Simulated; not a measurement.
Single-point calculation, with input and output: Si

The run: single-point calculation of Si (slab, 12 atoms in the cell). Method and program: DFT PBEsol, scalar-relativistic, plane waves, PAW, no spin polarisation.

The structure derives from an entry of the Crystallography Open Database. It belongs to a series of runs on one base structure; here: the substrate alone at its places in the stack. Figures and captions count atoms from 1; the log counts them from 0 in places.

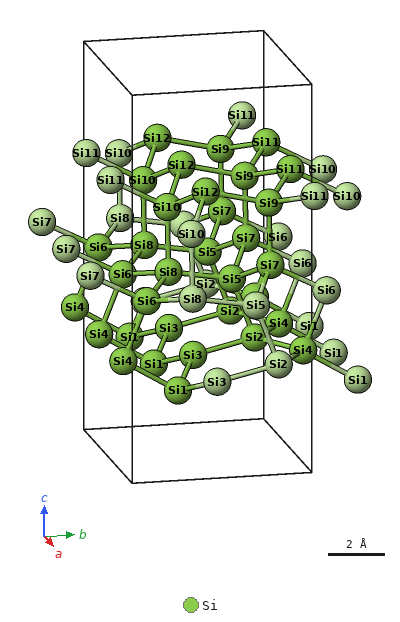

The input geometry (ball-and-stick view of the 2 × 1 repeat of the cell, with the vacuum cut short, seen slightly off an axis; neighbours outside the cell are drawn fainter; atoms are numbered from 1 in the order of the input). An atom can appear more than once, as a periodic image.

## The input
```yaml
crystal:
  lattice:
    - [3.8417168293, 0.0, 0.0]
    - [0.0, 6.6540487366, 0.0]
    - [0.0, 0.0, 32.6862489886]
  atoms:
    - { symbol: Si, position: [-0.0009211334, 0.2556739854, 0.2339235512] }
    - { symbol: Si, position: [0.4988742027, 0.7485729312, 0.2730219969] }
    - { symbol: Si, position: [0.4990722261, 0.407066814, 0.2573526037] }
    - { symbol: Si, position: [-0.001129587, -0.0482773874, 0.2711463537] }
    - { symbol: Si, position: [0.4991334476, 0.6220815396, 0.3418057508] }
    - { symbol: Si, position: [-0.0010320338, 0.0826671059, 0.3380033394] }
    - { symbol: Si, position: [-0.0008692387, 0.7689032885, 0.3708530168] }
    - { symbol: Si, position: [0.4989627788, 0.2702426443, 0.3538203172] }
    - { symbol: Si, position: [-0.0011551401, 0.7606964317, 0.4420189031] }
    - { symbol: Si, position: [0.4989503983, 0.2634132748, 0.4278277561] }
    - { symbol: Si, position: [0.4988740187, 0.9479931496, 0.4626267121] }
    - { symbol: Si, position: [-0.0010357151, 0.4097483799, 0.4590142084] }
basis:
  ecutwfc: 420
kpoints:
  mp_grid: { grid: [9, 5, 1] }
hamiltonian:
  xc: pbesol
scf:
  occupations: { method: gaussian, width: 0.1 }
output:
  forces: true
  stress: true
  eigenvalues: true
  write_density: true
  write_potential: true
  elf: true
  volumetric_format: npy
efield:
  axis: 3
  dipole_correction: true
  ramp_width: 0.04
```

Run as:
```bash
dft run input.yaml --threads 4 --pin off --max-ram 10240MiB --backend cpu --events-out ev --progress --plain --runs-dir out
```

## Log
```
Engine: dft, x86_64-unknown-linux-gnu
Pseudopotentials: kind: paw
Pseudopotential: Si, paw, valence charge 4, recommended cutoff 420 eV (normal), Si.paw
Functional definition: PBEsol
  exchange = pbesol_x
  correlation = pbesol_c
Crystal: 12 atoms, lattice volume = 835.558 Å³
Basis set: ecut = 420 eV, 16247 PW (Γ), exchange–correlation on 54×90×450 points (8 copies of the dense FFT grid, shifted against one another)
Bands: 36, of which v1, the nominal top of the filled ones, is band 24 counted from 1 (23 counted from 0)
Symmetry: 1 space group operations
Space group: P1 (ITA 1), of the structure as read, at distance tolerance 9.4e-5 Å
k-points: 23 of 45 (time reversal used)
Non-local potential: Si, projectors of the file, l = 0: 2, l = 1: 2, l = 2: 2
PAW form: soft (Blöchl's): semilocal exchange-correlation on the pseudo side does not see the compensation charge
PAW frozen core: Si, regenerated for the run's functional, and the local potential with it (the file was generated under x = pbe(κ = 0.804, μ = 0.2195149727645171), c = pbe(β = 0.06672455060314922))
PAW one-centre angular grid: Si, 110 points (default); XC on 64 Gauss nodes
Initial density: superposition of atomic densities (neutral atoms: chi_scale 0, normalization atom), corrected by the library's trained network
Initial wavefunctions: pseudopotential atomic-orbital guess
Functional: x = pbesol(κ = 0.804, μ = 0.12345679012345678), c = pbesol(β = 0.046)
SCF iter   1: F=—  HF=-7453.120764 eV  |F-HF|=—  |Δ(HF+E_count)|=         —  Δρ=3.30e-3  dr2=1.01e0  ethr=1.77e-3  p=-0.088 e·Å  D=-1.90e-2 V/Å  ΔV_dip=0.62 eV  dr2_dipole=3.18e-1  V_vac-E_F(+/−)=5.12/4.50 eV  ⟨swp⟩=10.9  Hψ=5824  notcnv=0  defer=3
efield: sawtooth ramp at fractional position 0.8283 (placed from the atoms, in the widest stretch of the axis that holds none; the zero of the levels goes with the place), width 0.0400; the density the first Hamiltonian is built on has a dipole p = -0.088 e·Å; the dipole correction subtracts the counter field D = -1.90e-2 V/Å, which shifts the + side's vacuum level by +0.62 eV against the − side's; the planar-averaged density in the ramp window peaks in size at 4.8e-7 e/Å³
preconditioner: auto → LDOS  [metal: Δε(μ)=0.003 eV  Ē_g=7.311 eV  σ=0.100 eV  W_gap=0.02  n_scr=56 (ndim 8)  ℏωp=8.9 eV  f_vac=0.647  D(μ)=5.39/eV (n_scr^D=20)  β→1.0]
SCF iter   2: F=—  HF=-7453.071078 eV  |F-HF|=—  |Δ(HF+E_count)|=   4.97e-2  Δρ=1.22e-3  dr2=7.35e-2  ethr=1.77e-3  p=-0.037 e·Å  D=-7.91e-3 V/Å  ΔV_dip=0.26 eV  dr2_dipole=3.89e-3  V_vac-E_F(+/−)=5.02/4.76 eV  ⟨swp⟩=1.0  Hψ=1012  notcnv=0  defer=9
SCF iter   3: F=—  HF=-7453.066562 eV  |F-HF|=—  |Δ(HF+E_count)|=   4.52e-3  Δρ=8.10e-4  dr2=3.14e-2  ethr=1.53e-4  p=-0.042 e·Å  D=-9.17e-3 V/Å  ΔV_dip=0.30 eV  dr2_dipole=6.96e-3  V_vac-E_F(+/−)=5.00/4.71 eV  ⟨swp⟩=2.3  Hψ=1079  notcnv=0  defer=70
SCF iter   4: F=—  HF=-7453.063721 eV  |F-HF|=—  |Δ(HF+E_count)|=   2.84e-3  Δρ=2.65e-4  dr2=3.27e-3  ethr=6.55e-5  p=-0.033 e·Å  D=-7.17e-3 V/Å  ΔV_dip=0.23 eV  dr2_dipole=2.05e-4  V_vac-E_F(+/−)=4.98/4.75 eV  ⟨swp⟩=2.7  Hψ=1145  notcnv=0  defer=70
SCF iter   5: F=—  HF=-7453.063397 eV  |F-HF|=—  |Δ(HF+E_count)|=   3.24e-4  Δρ=1.27e-4  dr2=6.74e-4  ethr=6.82e-6  p=-0.032 e·Å  D=-6.90e-3 V/Å  ΔV_dip=0.23 eV  dr2_dipole=5.75e-5  V_vac-E_F(+/−)=4.97/4.74 eV  ⟨swp⟩=2.4  Hψ=1194  notcnv=0  defer=70
SCF iter   6: F=—  HF=-7453.063323 eV  |F-HF|=—  |Δ(HF+E_count)|=   7.44e-5  Δρ=4.14e-5  dr2=4.08e-5  ethr=1.40e-6  p=-0.031 e·Å  D=-6.72e-3 V/Å  ΔV_dip=0.22 eV  dr2_dipole=3.39e-6  V_vac-E_F(+/−)=4.96/4.74 eV  ⟨swp⟩=2.4  Hψ=1137  notcnv=0  defer=70
SCF iter   7: F=—  HF=-7453.063131 eV  |F-HF|=—  |Δ(HF+E_count)|=   1.92e-4  Δρ=1.50e-5  dr2=8.03e-6  ethr=8.50e-8  p=-0.031 e·Å  D=-6.62e-3 V/Å  ΔV_dip=0.22 eV  dr2_dipole=2.48e-9  V_vac-E_F(+/−)=4.96/4.74 eV  ⟨swp⟩=2.0  Hψ=1286  notcnv=0  defer=69
SCF iter   8: F=—  HF=-7453.063131 eV  |F-HF|=—  |Δ(HF+E_count)|=   3.26e-7  Δρ=5.29e-6  dr2=7.26e-7  ethr=1.67e-8  p=-0.031 e·Å  D=-6.63e-3 V/Å  ΔV_dip=0.22 eV  dr2_dipole=2.60e-8  V_vac-E_F(+/−)=4.96/4.74 eV  ⟨swp⟩=2.0  Hψ=1073  notcnv=0  defer=69
SCF iter   9: F=-7453.063131 eV  HF=-7453.063131 eV  |F-HF|=2.79e-8  |Δ(HF+E_count)|=   2.75e-7  Δρ=1.95e-6  dr2=8.10e-8  ethr=2.08e-10  p=-0.031 e·Å  D=-6.61e-3 V/Å  ΔV_dip=0.22 eV  dr2_dipole=2.26e-9  V_vac-E_F(+/−)=4.96/4.74 eV  ⟨swp⟩=25.5  Hψ=8698  notcnv=0
SCF 1 converged in 9 iterations: F = -7453.063131 eV  dr2 = 8.10e-8
  greatest PAW one-centre occupation: 0.667 electrons in one spin orbital (limit 2), on the Si atom at site 0 (counted from 0), in its partial waves of l = 0
```

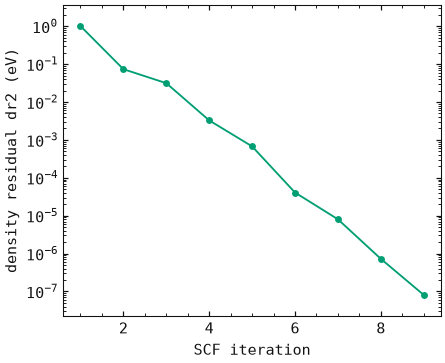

Convergence of the self-consistent field: density residual dr2 against the SCF iteration. The residual falls at every step.

```
WARN: The input density's exchange-correlation potential varies sharply where the density is thin. Do not read a vacuum level from v_tot or v_xc, or from such a field of the output density. On a cell that repeats whose density bears no net charge and no dipole along the vacuum's axis use v_es (v_loc + v_h of the components); under efield.dipole_correction with no amplitude use v_es + v_field, which holds any external_charges[].barrier, or the levels of the report's work_function block, which leave it out; under a non-zero efield.amplitude the vacuum is tilted and has no level; on a cell that repeats and bears such a dipole with no correction it is tilted too, and efield.dipole_correction with no amplitude gives each side of its ramp a level where efield: is served; in a cell that repeats whose density bears a net charge (total_charge, or a fill off its count) it is curved and has none; of a slab under crystal.periodic whose density bears no net charge use v_es, which has a level on each side, short of where the two are joined; of another it falls or rises all the way out and has none; of a slab beside external_charges read slab_vacuum_level instead, which it has where they leave it neutral. The grid or the basis barely resolves most such structure, and the values can differ between equally converged runs; as a rule a tighter scf.convergence.dr2_threshold does not remove it. Where the density itself ripples (under the LDA too) a higher basis.ecutwfc lessens it. The files hold the spikes' plane waves up to the density's cutoff. Files: v_tot and the like, and their columns of v_z.tsv (output.write_potential); v_xc and the like, and their columns of v_comp_z.tsv (output.write_potential_components); where files of the output density stand in their place, no point of their own thin density is over the threshold below, and this is of outcome.potential() and, of a run that writes arrays (npy), the arrays of these names. Measured: with its Gaussian average of σ = 0.25 Å subtracted twice, the exchange-correlation potential is over 0.1 eV at 2 of the grid points where the equally averaged density (valence and model cores) is under 1e-3 e/Å³, and 0.103 eV at the most among them, at an averaged density of 4.9e-8 e/Å³. See output.write_potential in the manual, Limitations
SCF converged after 9 iterations
Free energy (F): -7453.063131 eV
Harris-Foulkes:  -7453.063131 eV  (|F-HF|=2.79e-8)
Internal energy: -7453.034589 eV  (E = F + TS)
E sigma→0 (E₀):  -7453.048860 eV
Entropy (-TS):   -0.028542 eV (-2.378 meV/atom)
Fermi energy:    -1.689844 eV
Dipole field:    D = -0.006583 V/Å  (p = -0.030400 e·Å, saw-weighted, corrected)
Work function:   Φ+ = 4.9599 eV   Φ− = 4.7448 eV
Levels:          The Fermi level and band energies are counted from a zero that moves with the ramp; work functions are not
--- Per-component energies (eV) ---
  E_band       = -311.505505
  E_kinetic    = 472.568275
  E_local      = -23475.861354  (includes V_loc(G=0)·N_el)
  E_nonlocal   = 311.742376
  E_hartree    = 11480.709723
  E_xc         = -650.170569
  E_vxc        = -553.793522  (∫ρ·V_xc dr)
  E_paw        = -5985.227598  (= ΣΔE_a)
  E_vpaw       = -27.623262  (= ΣTr[D̂ρ^β])
  E_aug_tail   = 0.000076  (compensation charges beyond the density's cutoff)
  E_efield     = 0.000100  (sawtooth field / dipole correction)
  E_vefield    = 0.045056  (∫n·V_field dr)
  E_ewald      = 10392.825654
  E_core_change = 0.378728  (= ΣΔE_core)
  E_smearing   = -0.028542  (= −TS)
  E_closure    = 0.000000  (closes the sum)
  Σ components = -7453.063131   (vs F -7453.063131, Δ=0.00e0)
--- Forces (eV/Å), atoms counted from 1 ---
  atom   1  Si    -0.00079909    -0.11903921     0.00140718
  atom   2  Si     0.00066140     0.01122023    -0.00088282
  atom   3  Si     0.00009966     0.10812966     0.07997534
  atom   4  Si     0.00060048    -0.02837289    -0.07037084
  atom   5  Si    -0.00101462    -0.12547150    -0.03093650
  atom   6  Si    -0.00023531     0.27244233    -0.02307734
  atom   7  Si     0.00030003    -0.15625791     0.01019358
  atom   8  Si     0.00062897    -0.01927918     0.04006195
  atom   9  Si     0.00070529     0.12337525     1.15623928
  atom  10  Si     0.00028729    -0.12862754     0.52831650
  atom  11  Si    -0.00061348    -0.13914154    -0.86709573
  atom  12  Si    -0.00062057     0.20103834    -0.82382634
  max |Σ_I F_I| component: 1.60e-5 eV/Å
--- Stress (GPa, compression-positive) ---
       -0.431440       0.000048      -0.000278
        0.000048      -0.989064       0.045059
       -0.000278       0.045059      -0.257188
  P = ⅓ Tr σ = -0.5592 GPa (-5.592 kbar)
--- Band table (eV; the first three rows and the last of 23) ---
  k-point 0: bands = ["-13.5479", "-12.4698", "-11.5706", "-11.0279", "-10.4825", "-10.1281", "-9.1124", "-8.1404", "-7.9636", "-7.1810", "-5.3041", "-4.7138", "-4.4726", "-4.2415", "-3.6246", "-3.5264", "-3.0258", "-2.7437", "-2.6954", "-2.6165", "-2.3645", "-1.9890", "-1.6779", "-1.6702", "-1.4912", "-0.9259", "-0.2993", "0.0070", "0.4540", "0.6067", "0.6429", "0.8216", "0.9000", "1.2091", "1.5655", "1.6428"]
  k-point 1: bands = ["-13.4374", "-12.3580", "-11.7108", "-11.4065", "-10.7935", "-9.9939", "-8.9423", "-7.9080", "-7.3169", "-6.8503", "-5.6470", "-4.8062", "-4.3783", "-4.3219", "-3.6195", "-3.5395", "-3.3587", "-3.0721", "-2.8553", "-2.8251", "-2.4422", "-2.4260", "-1.9919", "-1.8260", "-1.3628", "-0.8772", "-0.1842", "0.0895", "0.3710", "0.7393", "0.8241", "1.0835", "1.1613", "1.3245", "1.6038", "1.8321"]
  k-point 2: bands = ["-13.1397", "-12.3880", "-12.0224", "-11.5181", "-11.0514", "-10.4883", "-8.0440", "-7.3948", "-6.6134", "-6.2147", "-5.7927", "-5.2664", "-4.8219", "-4.4246", "-4.1295", "-3.8035", "-3.5287", "-3.4169", "-3.2727", "-2.8902", "-2.6552", "-2.5424", "-2.1720", "-2.0144", "-1.2531", "-0.6433", "-0.2602", "0.1385", "0.3573", "0.6013", "0.7986", "1.1355", "1.3853", "1.7446", "1.9277", "2.2237"]
  k-point 22: bands = ["-11.8414", "-11.1674", "-10.8028", "-10.3164", "-9.8390", "-9.2682", "-9.0618", "-8.5398", "-8.1786", "-7.8956", "-7.7415", "-7.0335", "-5.9988", "-5.2685", "-5.0327", "-4.8144", "-4.6855", "-4.5282", "-4.1921", "-3.7885", "-3.7109", "-3.3787", "-2.2280", "-1.9366", "-1.6393", "-1.1165", "-0.0650", "0.1385", "0.7898", "0.9303", "1.1668", "1.3580", "1.6661", "1.7494", "2.0308", "2.3288"]
```

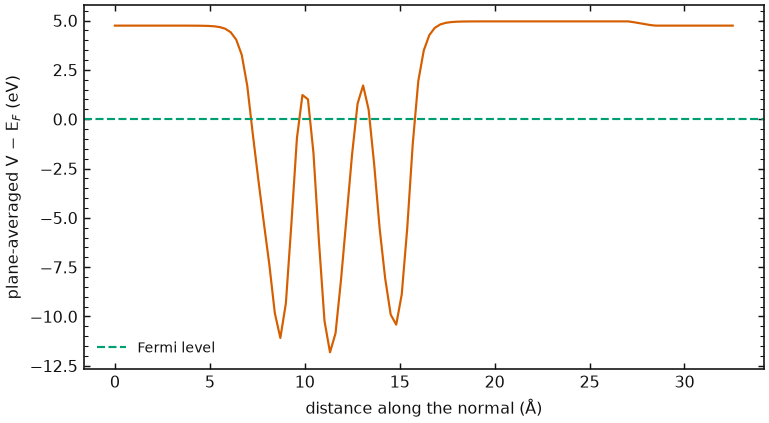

Plane average of the electrostatic potential energy of an electron across the cell, from the Fermi level. The vacuum level lies 4.96 eV above the Fermi level on the upper side and 4.74 eV on the lower.

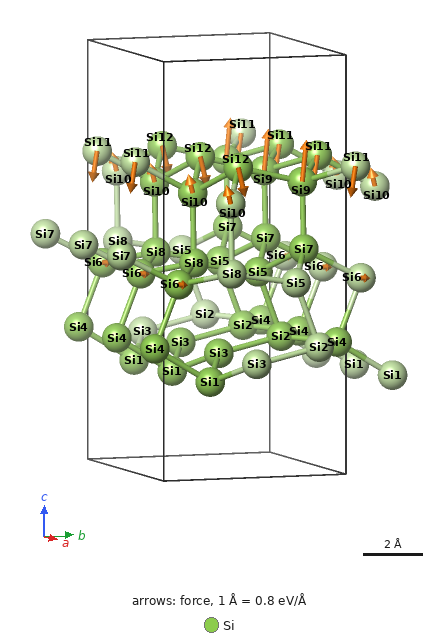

Forces on the atoms as orange arrows (ball-and-stick view of the 2 × 1 repeat of the cell, with the vacuum cut short, seen slightly off an axis; neighbours outside the cell are drawn fainter; atoms are numbered from 1 in the order of the input); the smallest are left out. The largest act on Si9 (1.16 eV/Å); Si11 (0.88 eV/Å); Si12 (0.85 eV/Å); Si10 (0.54 eV/Å). The geometry is not a stationary point of this energy.

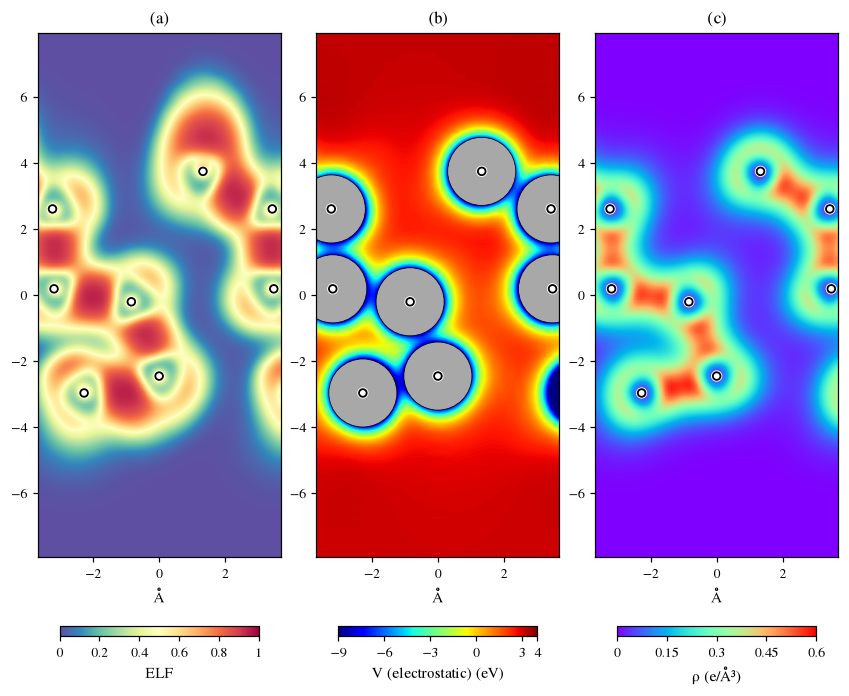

(a) ELF; (b) electrostatic potential (local pseudopotential plus Hartree) felt by an electron; (c) valence charge density (pseudo) on the (100) plane of the calculation cell, a cut from vacuum to vacuum. Circles mark the nuclei in the plane (Si). Grey discs, where drawn, cover atomic cores. Atoms in the plane: Si. Si–Si (2.33 Å): ρ is about 0.56 e/Å³ halfway, a local maximum along the line; the ELF peaks at about 0.95 between the atoms, which marks a shared electron pair. Si–Si (2.33 Å): ρ is about 0.56 e/Å³ halfway, a local maximum along the line; the ELF peaks at about 0.95 between the atoms, which marks localised, shared-pair bonding. Si–Si (2.40 Å): the density is about 0.51 e/Å³ at the midpoint, a local maximum along the line; the ELF peaks at about 0.95 between the atoms, which marks localised, shared-pair bonding. The density dies away to nearly zero in the vacuum. In a PAW calculation such maps are meaningful between the atoms, not at the nuclei.

## Summary

```tsv
quantity	value
outcome	converged
electrons treated	48
free energy	−7453.0631 eV
work function, top face	4.96 eV
work function, bottom face	4.74 eV
Fermi energy	−1.690 eV
gap on the k-point mesh	none (metallic)
work function (upper face)	4.96 eV
largest force (length of the vector)	1.163 eV/Å
hardware	4 threads of Intel Xeon (Sapphire Rapids), 32 GiB of memory available, shared host
wall time	17 s (CPU time 67 s)
peak memory	1.4 GiB
```

## Remarks

Warnings of the run: the exchange-correlation potential is rough where the density is thin.
